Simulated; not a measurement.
# Si: single-point calculation

Si (Fd-3m, 16 atoms in the cell), computed with DFT HSE06, scalar-relativistic, plane waves, PAW, no spin polarisation (unnamed code).

The structure derives from a Materials Project entry. It belongs to a series of runs on one base structure; here: the perfect crystal in a cell of 16 atoms.

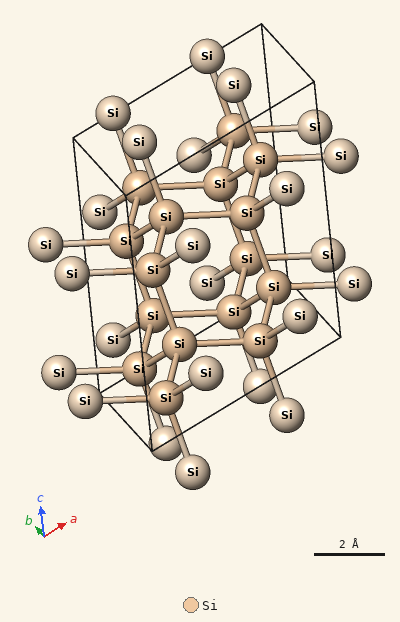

Fig. 1: The input geometry (ball-and-stick view of the cell of the calculation, seen slightly off an axis; neighbours outside the cell are drawn fainter).

## Input file
```yaml
crystal:
  lattice:
    - [0.0, 5.4404026684, -5.4404026684]
    - [5.4404026684, 5.4404026684, 0.0]
    - [5.4404026684, 0.0, -5.4404026684]
  atoms:
    - { symbol: Si, position: [0.125, 0.125, 0.125] }
    - { symbol: Si, position: [0.125, 0.625, 0.125] }
    - { symbol: Si, position: [0.625, 0.125, 0.125] }
    - { symbol: Si, position: [0.625, 0.625, 0.125] }
    - { symbol: Si, position: [0.125, 0.125, 0.625] }
    - { symbol: Si, position: [0.125, 0.625, 0.625] }
    - { symbol: Si, position: [0.625, 0.125, 0.625] }
    - { symbol: Si, position: [0.625, 0.625, 0.625] }
    - { symbol: Si, position: [0.25, 0.75, 0.25] }
    - { symbol: Si, position: [0.25, 0.25, 0.25] }
    - { symbol: Si, position: [0.75, 0.75, 0.25] }
    - { symbol: Si, position: [0.75, 0.25, 0.25] }
    - { symbol: Si, position: [0.25, 0.75, 0.75] }
    - { symbol: Si, position: [0.25, 0.25, 0.75] }
    - { symbol: Si, position: [0.75, 0.75, 0.75] }
    - { symbol: Si, position: [0.75, 0.25, 0.75] }
basis:
  ecutwfc: 420
  xc_grid: 2
kpoints:
  mp_grid: { grid: [2, 2, 2], shift: [0.0, 0.0, 0.0] }
hamiltonian:
  xc: hse06
scf:
  occupations: { method: gaussian, width: 0.01 }
output:
  forces: true
  stress: true
  eigenvalues: true
```

Run on 8 threads of AMD EPYC (Zen 3), 32 GiB of memory available, shared host.

Command:
```bash
dft run input.yaml --threads 8 --pin off --max-ram 20480MiB --backend cpu --events-out ev --progress --plain --runs-dir out
```

## Output
```
Warning: output.stress: scf.convergence.dr2_threshold = 1e-7 eV (the SCF's general default) is looser than the 1.6e-9 eV advised for a printed stress (1e-10 eV for each atom of the cell: 16). What an SCF threshold leaves in a stress goes as its square root, and in the free energy as the threshold itself, and one threshold admits the most on a small cell: of the crystals measured, under no hybrid functional and no lock of the moments, on runs that ended without the residual-converged pass, on stresses that held no estimate of that error, the worst erred by over 100 MPa in a component at 1e-7 eV an atom and by under 5 at 1e-10. Set scf.convergence.dr2_threshold to 1.6e-9 eV or tighter. The threshold is an SCF's pass mark: one that does not reach it within its budget of iterations ends unconverged, or closes short of it on a stop that the run arms, and scf.convergence.dr2_threshold's page says what that costs each kind of run
Warning: output.stress: scf.exx.energy_threshold = 1e-6 eV is looser than the 1.6e-7 eV advised for a stress under a hybrid functional (1e-8 eV for each atom of the cell: 16). Every SCF of the exchange loop can meet its threshold on dr2 while the loop round them stops early: no threshold on dr2 bounds what that leaves in the stress. Set scf.exx.energy_threshold to 1.6e-7 eV or tighter. The threshold is the loop's pass mark: a loop that does not reach it within its budget of cycles ends unconverged, and scf.exx.energy_threshold's page has the law
Engine: dft, x86_64-unknown-linux-gnu
Pseudopotentials: kind: paw
Pseudopotential: Si, paw, valence charge 4, recommended cutoff 420 eV (normal), Si.paw
Functional definition: HSE06
  parameter a = 0.25
  parameter omega = 0.11/bohr
  exchange = pbe_x - a*pbe_x_sr(omega) + a*exact_x_sr(omega)
  correlation = pbe_c
Crystal: 16 atoms, lattice volume = 322.050 Å³
Basis set: ecut = 420 eV, 6231 PW (Γ), exchange–correlation on 108×108×108 points (8 copies of the dense FFT grid, shifted against one another)
Bands: 48, of which v1, the nominal top of the filled ones, is band 32 counted from 1 (31 counted from 0)
Symmetry: 384 space group operations
Space group: Fd-3m (ITA 227), of the structure as read, at distance tolerance 6.9e-5 Å
k-points: 3 of 8
Non-local potential: Si, projectors of the file, l = 0: 2, l = 1: 2, l = 2: 2
PAW form: soft (Blöchl's): semilocal exchange-correlation on the pseudo side does not see the compensation charge
PAW frozen core: Si, regenerated for the run's functional, and the local potential with it (the file was generated under x = pbe(κ = 0.804, μ = 0.2195149727645171), c = pbe(β = 0.06672455060314922))
PAW one-centre angular grid: Si, 110 points (default); XC on 64 Gauss nodes
Initial density: superposition of atomic densities (neutral atoms: chi_scale 0, normalization atom), corrected by the library's trained network
Initial wavefunctions: pseudopotential atomic-orbital guess
Functional: x = pbe(κ = 0.804, μ = 0.2195149727645171), c = pbe(β = 0.06672455060314922), warm-up for x = pbe(κ = 0.804, μ = 0.2195149727645171) + 0.25 (exact − pbe) at short range (hse, ω = 0.20786987370883472 Å⁻¹), c = pbe(β = 0.06672455060314922); HSE06 as pw.x's `hse` composes it (authors' and Libxc's form: `xc: wpbeh`)
SCF iter   1: F=—  HF=-10171.381767 eV  |F-HF|=—  |Δ(HF+E_count)|=         —  Δρ=1.53e-3  dr2=1.13e-2  ethr=1.77e-3  ⟨swp⟩=8.0  Hψ=752  notcnv=0
preconditioner: auto → none  [insulator: Δε(μ)=0.711 eV  Ē_g=7.989 eV  σ=0.010 eV  W_gap=1.00  n_scr=58 (ndim 8)  ℏωp=16.6 eV  f_vac=0.000  D(μ)=0.00/eV (n_scr^D=0)]
SCF iter   2: F=—  HF=-10171.382474 eV  |F-HF|=—  |Δ(HF+E_count)|=   7.07e-4  Δρ=7.36e-4  dr2=2.20e-3  ethr=1.77e-5  ⟨swp⟩=8.0  Hψ=492  notcnv=0
iter 3 solved again at ethr=3.54e-8 eV; its pass at ethr=3.44e-6 eV (dr2=2.27e-5 eV) is discarded
SCF iter   3: F=-10171.382665 eV  HF=-10171.382659 eV  |F-HF|=5.75e-6  |Δ(HF+E_count)|=   1.85e-4  Δρ=1.09e-4  dr2=2.90e-5  ethr=3.54e-8  ⟨swp⟩=4.3  Hψ=702  notcnv=0
eigensolver tolerance schedule calibrated: the retry pair's looser diagonalisation under-reported the residual by θ = 0.22 (0.11/decade); ethr = c·dr2/N_el runs at the constant in force after the calibration composes with the one it found (an armed cap, an earlier calibration), c = 8.2e-2
SCF 1 stopped early in 3 iterations: F = -10171.382665 eV  dr2 = 2.90e-5
  greatest PAW one-centre occupation: 0.625 electrons in one spin orbital (limit 2), on the Si atom at site 15 (counted from 0), in its partial waves of l = 0
Initial density: handed on by an earlier stage of this run
Initial wavefunctions: those handed on with the density
Functional: x = pbe(κ = 0.804, μ = 0.2195149727645171) + 0.25 (exact − pbe) at short range (hse, ω = 0.20786987370883472 Å⁻¹), c = pbe(β = 0.06672455060314922); HSE06 as pw.x's `hse` composes it (authors' and Libxc's form: `xc: wpbeh`)
Exchange kernel: α = 0.2500, screened, ω = 0.2079 Å⁻¹, Wigner–Seitz truncation, v(0) = 1020.7912 eV·Å³, q-mesh 2×2×2, nearest image of the exchange supercell L = 15.39 Å, pair-density grid 32×32×32, without the augmentation charges, whose exchange is taken in its separable form by FFT convolution over the k-point mesh (sized by the pseudopotential files, 45×45×45 at the most), smooth part of the exact exchange by density-matrix convolution
Frozen-core exchange: fock
SCF iter   1: F=—  HF=-10179.326205 eV  |F-HF|=—  |Δ(HF+E_count)|=         —  Δρ=2.92e-3  dr2=2.19e-2  ethr=4.54e-7  ⟨swp⟩=8.7  Hψ=806  notcnv=0
preconditioner: auto → none  [insulator: Δε(μ)=1.278 eV  Ē_g=9.182 eV  σ=0.010 eV  W_gap=1.00  n_scr=58 (ndim 8)  ℏωp=16.6 eV  f_vac=0.000  D(μ)=0.00/eV (n_scr^D=0)]
SCF iter   2: F=—  HF=-10179.317253 eV  |F-HF|=—  |Δ(HF+E_count)|=   8.95e-3  Δρ=1.34e-3  dr2=5.99e-3  ethr=4.54e-7  ⟨swp⟩=4.0  Hψ=444  notcnv=0
SCF iter   3: F=—  HF=-10179.340048 eV  |F-HF|=—  |Δ(HF+E_count)|=   2.28e-2  Δρ=5.08e-4  dr2=6.11e-4  ethr=4.54e-7  ⟨swp⟩=4.7  Hψ=497  notcnv=0
SCF iter   4: F=—  HF=-10179.339846 eV  |F-HF|=—  |Δ(HF+E_count)|=   2.02e-4  Δρ=6.73e-5  dr2=7.07e-5  ethr=4.54e-7  ⟨swp⟩=2.0  Hψ=245  notcnv=0
SCF iter   5: F=-10179.340503 eV  HF=-10179.340514 eV  |F-HF|=1.10e-5  |Δ(HF+E_count)|=   6.68e-4  Δρ=8.71e-5  dr2=2.27e-5  ethr=1.03e-8  ⟨swp⟩=4.7  Hψ=452  notcnv=0
SCF 2 stopped early in 5 iterations: F = -10179.340503 eV  dr2 = 2.27e-5
  greatest PAW one-centre occupation: 0.630 electrons in one spin orbital (limit 2), on the Si atom at site 15 (counted from 0), in its partial waves of l = 0
hybrid outer 1: dexx = +2.987e-2 eV, tail = 6.35e-5 eV
Exchange kernel: α = 0.2500, screened, ω = 0.2079 Å⁻¹, Wigner–Seitz truncation, v(0) = 1020.7912 eV·Å³, q-mesh 2×2×2, nearest image of the exchange supercell L = 15.39 Å, pair-density grid 32×32×32, without the augmentation charges, whose exchange is taken in its separable form by FFT convolution over the k-point mesh (sized by the pseudopotential files, 45×45×45 at the most), smooth part of the exact exchange by density-matrix convolution
Frozen-core exchange: fock
SCF iter   1: F=—  HF=-10179.340296 eV  |F-HF|=—  |Δ(HF+E_count)|=         —  Δρ=1.57e-5  dr2=5.59e-7  ethr=4.96e-7  ⟨swp⟩=5.0  Hψ=340  notcnv=0
preconditioner: auto → none  [insulator: Δε(μ)=1.323 eV  Ē_g=9.199 eV  σ=0.010 eV  W_gap=1.00  n_scr=58 (ndim 8)  ℏωp=16.6 eV  f_vac=0.000  D(μ)=0.00/eV (n_scr^D=0)]
SCF iter   2: F=—  HF=-10179.340296 eV  |F-HF|=—  |Δ(HF+E_count)|=   1.97e-7  Δρ=7.37e-6  dr2=8.03e-8  ethr=6.87e-10  ⟨swp⟩=4.0  Hψ=374  notcnv=0
SCF iter   3: F=—  HF=-10179.340296 eV  |F-HF|=—  |Δ(HF+E_count)|=   1.17e-8  Δρ=1.96e-6  dr2=4.72e-8  ethr=7.59e-11  ⟨swp⟩=3.3  Hψ=355  notcnv=0
SCF iter   4: F=-10179.340297 eV  HF=-10179.340297 eV  |F-HF|=4.74e-9  |Δ(HF+E_count)|=   1.66e-7  Δρ=1.26e-6  dr2=7.68e-9  ethr=2.20e-11  ⟨swp⟩=4.7  Hψ=412  notcnv=0
SCF 3 converged in 4 iterations: F = -10179.340297 eV  dr2 = 7.68e-9
  Residual-converged pass: ⟨swp⟩=2.0  Hψ=358  notcnv=0  max |occ|·‖R‖ = 2.4e-6 eV (tolerance 2.4e-6 eV)  dr2=7.60e-9  dr2_onsite=1.14e-10  max |Δocc| = 0.0e0
```

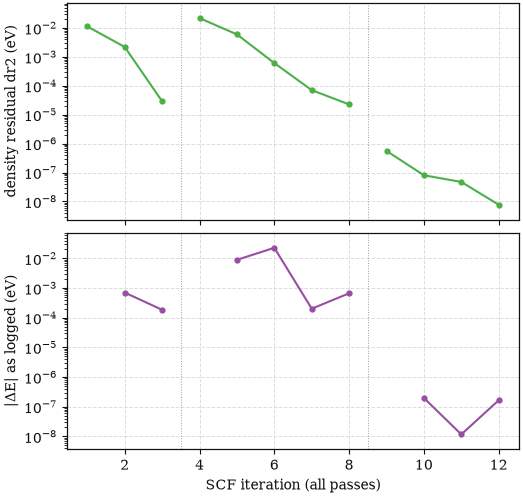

Fig. 2: Convergence of the self-consistent field: density residual dr2 and size of the energy change against the SCF iteration. The run starts with a semilocal functional; after that each stretch between dotted lines is one SCF of the hybrid functional between two exact rebuilds of the exchange operator by the outer loop. Early passes are stopped at a loose threshold. The passes take 3, 5 and 4 iterations.

```
hybrid outer 2: dexx = +2.733e-7 eV, tail = 1.84e-8 eV, Δε = 1.20e-3 eV (about 4.41e-5 eV left of the loop's levels)
hybrid SCF converged: 2 outer / 9 inner (+3 warm-up), last move |dexx| = 2.73e-7 eV, tail = 1.84e-8 eV
Stability not checked: this state was not tested for a lower state beside it, because the functional holds exact exchange (a hybrid, or Hartree-Fock), whose exchange loop this test does not read (fock_operator; see scf.lower_state_search)
Free energy (F): -10179.340297 eV
Frozen-core exchange: fock
Harris-Foulkes:  -10179.340297 eV  (|F-HF|=4.74e-9)
Internal energy: -10179.340297 eV  (E = F + TS)
E sigma→0 (E₀):  -10179.340297 eV
Fermi energy:    6.505189 eV
--- Per-component energies (eV) ---
  E_band       = 20.398976
  E_kinetic    = 650.930617
  E_local      = -436.223853  (includes V_loc(G=0)·N_el)
  E_nonlocal   = 404.150023
  E_hartree    = 122.352301
  E_xc         = -719.923436
  E_vxc        = -611.156217  (∫ρ·V_xc dr)
  E_exx        = -89.698211  (= α·E_x^exact, valence–valence)
  E_paw        = -8284.988072  (= ΣΔE_a)
  E_vpaw       = -52.611728  (= ΣTr[D̂ρ^β])
  E_aug_tail   = 0.000097  (compensation charges beyond the density's cutoff)
  E_ewald      = -1824.993905
  E_core_change = -0.945861  (= ΣΔE_core)
  E_smearing   = -0.000000  (= −TS)
  E_closure    = 0.000002  (closes the sum)
  Σ components = -10179.340297   (vs F -10179.340297, Δ=1.82e-12)
--- Forces (eV/Å), atoms counted from 1 ---
  atom   1  Si    -0.00000000    -0.00000000    -0.00000000
  atom   2  Si     0.00000000    -0.00000000    -0.00000000
  atom   3  Si    -0.00000000     0.00000000    -0.00000000
  atom   4  Si    -0.00000000     0.00000000    -0.00000000
  atom   5  Si     0.00000000    -0.00000000    -0.00000000
  atom   6  Si     0.00000000    -0.00000000    -0.00000000
  atom   7  Si    -0.00000000    -0.00000000    -0.00000000
  atom   8  Si    -0.00000000     0.00000000     0.00000000
  atom   9  Si    -0.00000000     0.00000000     0.00000000
  atom  10  Si    -0.00000000    -0.00000000    -0.00000000
  atom  11  Si    -0.00000000     0.00000000     0.00000000
  atom  12  Si    -0.00000000     0.00000000     0.00000000
  atom  13  Si     0.00000000    -0.00000000     0.00000000
  atom  14  Si     0.00000000    -0.00000000     0.00000000
  atom  15  Si    -0.00000000     0.00000000     0.00000000
  atom  16  Si    -0.00000000     0.00000000     0.00000000
  max |Σ_I F_I| component: 6.86e-16 eV/Å
--- Stress (GPa, compression-positive) ---
        0.570165      -0.000000       0.000000
        0.000000       0.570165       0.000000
       -0.000000      -0.000000       0.570165
  P = ⅓ Tr σ = 0.5702 GPa (5.702 kbar)
--- Band table (eV) ---
  k-point 0: bands = ["-7.3755", "-4.7971", "-4.7971", "-4.7971", "-4.7971", "-2.7758", "-2.7758", "-2.7758", "-2.7758", "-2.7758", "-2.7758", "-1.8158", "-1.8158", "-1.8158", "-1.8158", "2.7280", "2.7280", "2.7280", "2.7280", "2.7280", "2.7280", "4.5395", "4.5395", "4.5395", "4.5395", "4.5395", "4.5395", "4.5395", "4.5395", "5.8436", "5.8436", "5.8436", "7.1668", "7.1668", "7.1668", "7.1668", "7.1668", "7.1668", "8.1050", "8.1050", "8.1050", "8.1050", "9.1797", "9.1797", "9.1797", "9.9900", "9.9900", "9.9900"]
  k-point 1: bands = ["-6.4927", "-6.4927", "-4.3664", "-4.3664", "-4.3664", "-4.3664", "-4.3664", "-4.3664", "-1.1692", "-1.1692", "-1.1692", "-1.1692", "-1.1692", "-1.1692", "1.5891", "1.5891", "2.0477", "2.0477", "2.0477", "2.0477", "2.0477", "2.0477", "3.4496", "3.4496", "3.4496", "3.4496", "3.4496", "3.4496", "5.0364", "5.0364", "5.0364", "5.0364", "8.0332", "8.0332", "8.0332", "8.0332", "8.0332", "8.0332", "8.6253", "8.6253", "10.1775", "10.1775", "10.1775", "10.1775", "11.1181", "11.1181", "11.1181", "11.1181"]
  k-point 2: bands = ["-6.1804", "-6.1804", "-5.1150", "-5.1150", "-5.1150", "-5.1150", "-2.5962", "-2.5962", "-2.5962", "-2.5962", "-0.1620", "-0.1620", "-0.1620", "-0.1620", "1.6934", "1.6934", "1.6934", "1.6934", "1.8101", "1.8101", "1.8101", "1.8101", "2.0411", "2.0411", "3.8095", "3.8095", "3.8095", "3.8095", "4.4158", "4.4158", "4.4158", "4.4158", "7.6187", "7.6187", "9.0472", "9.0472", "9.0472", "9.0472", "9.7477", "9.7477", "10.8950", "10.8950", "10.8950", "10.8950", "11.5899", "11.5899", "11.5899", "11.5899"]
```

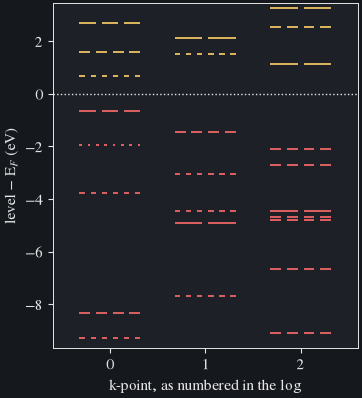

Fig. 3: Kohn–Sham levels near the Fermi level (dotted) at the few k-points that the log prints; levels within 0.02 eV of each other stand side by side. Among these points the highest filled and lowest empty levels are 1.32 eV apart, which is the gap on the mesh.

## Summary

```tsv
quantity	value
outcome	converged
space group (tolerance 0.01 Å)	Fd-3m (227)
electrons treated	64
free energy	−10179.3403 eV
Fermi energy	6.505 eV
gap on the k-point mesh	1.32 eV
pressure	0.57 GPa
largest force (length of the vector)	under 0.001 eV/Å
wall time	9.8 s (CPU time 61 s)
peak memory	1.9 GiB
```

## Remarks

The program warns: the exchange loop's threshold is looser than advised for the stress; the SCF threshold is looser than advised for the printed stress.
